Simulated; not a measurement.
**Pt3F (slab): density, localisation and related maps**

Input

```
crystal:
  lattice:
    - [2.8071640675, 0.0, 0.0]
    - [0.0, 2.8071640675, 0.0]
    - [0.0, 0.0, 19.3513901305]
  atoms:
    - { symbol: Pt, position: [0.5, 0.5, 0.2067034964] }
    - { symbol: Pt, position: [0.0, 0.0, 0.3062505503] }
    - { symbol: Pt, position: [0.5, 0.5, 0.4057274479] }
    - { symbol: F, position: [0.5, 0.8333333333, 0.4946178036] }
basis:
  ecutwfc: 420
kpoints:
  mp_grid: { grid: [9, 9, 1] }
hamiltonian:
  xc: pbe
  pseudopotentials: { kind: paw, paw: { folder: soft_1 } }
scf:
  occupations: { method: gaussian, width: 0.1 }
output:
  forces: true
  eigenvalues: true
  write_density: true
  write_potential: true
  elf: true
  volumetric_format: npy
relax:
  adjacent_minimum: "off"
  f_tol: 0.025
  max_steps: 30
  constraints: [{ sites: [0, 1] }, { sites: [3], fix: xy }]
efield:
  axis: 3
  dipole_correction: true
  ramp_width: 0.04
```

Command:

```sh
dft run input.yaml --threads 1 --pin off --max-ram 3072MiB --backend cpu --events-out ev --progress --plain --runs-dir out
```

The fields are those of the run's last geometry, not of the input's.

A point of a scan over the structure, not its minimum; computed without spin polarisation; PAW files of the earlier set (soft_1).

Method: DFT PBE, scalar-relativistic, plane waves, PAW.

Core electrons are frozen (PAW), and the valence fields are smoothed inside the atomic spheres.

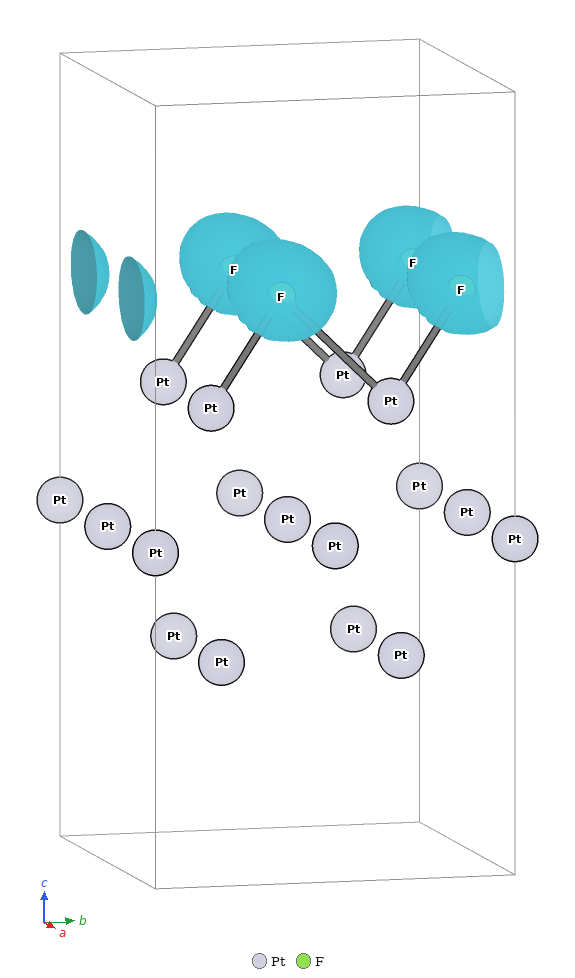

Figure 1. Isosurface of the ELF at 0.65 (cyan), seen slightly off an axis. Core shells and regions of very low density are left out. Sticks mark near contacts.

Q: Identify the bonds, lone pairs and shells in this picture.

A: The surface consists of one region wrapped around F (its valence shell), counted in one cell of 4 atoms. Counts are for one cell; the picture repeats the cell along the surface. Profiles from the grid: Pt–F (1.99 Å): the ELF peaks at about 0.75 in the valence shell of F, 0.6 Å from its nucleus, and drops to about 0.20 between the two atoms (no localised pair shows between them).

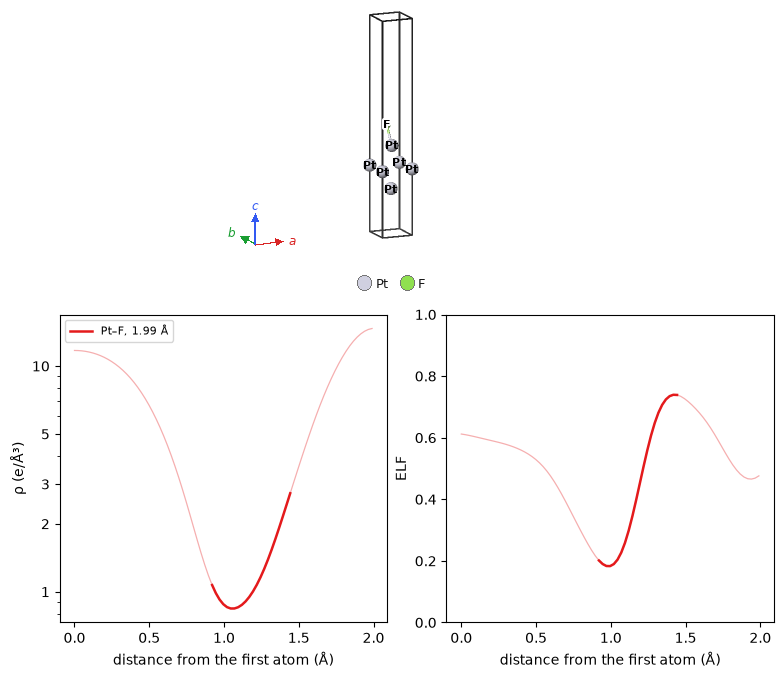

Figure 2. Valence pseudo-density and electron localisation function along straight lines between neighbouring atoms. Thin, pale parts lie inside the atomic spheres. The structure is drawn too.

Q: What can be read from the curves?

A: Pt–F (1.99 Å): ρ is about 0.88 e/Å³ halfway; the ELF peaks at about 0.75 in the valence shell of F, 0.6 Å from its nucleus, and drops to about 0.20 between the two atoms: no localised pair shows between them.

Q: Metal or insulator at this level of theory?

A: It is metallic or semimetallic at this level of theory: no gap opens.

The PBE relaxation behind this (4 atoms in its input) took 2.5 min of wall time on one thread of Arm Neoverse N1, with a peak memory of 0.4 GiB. The host was shared, so the time is rough. The program was a development build.
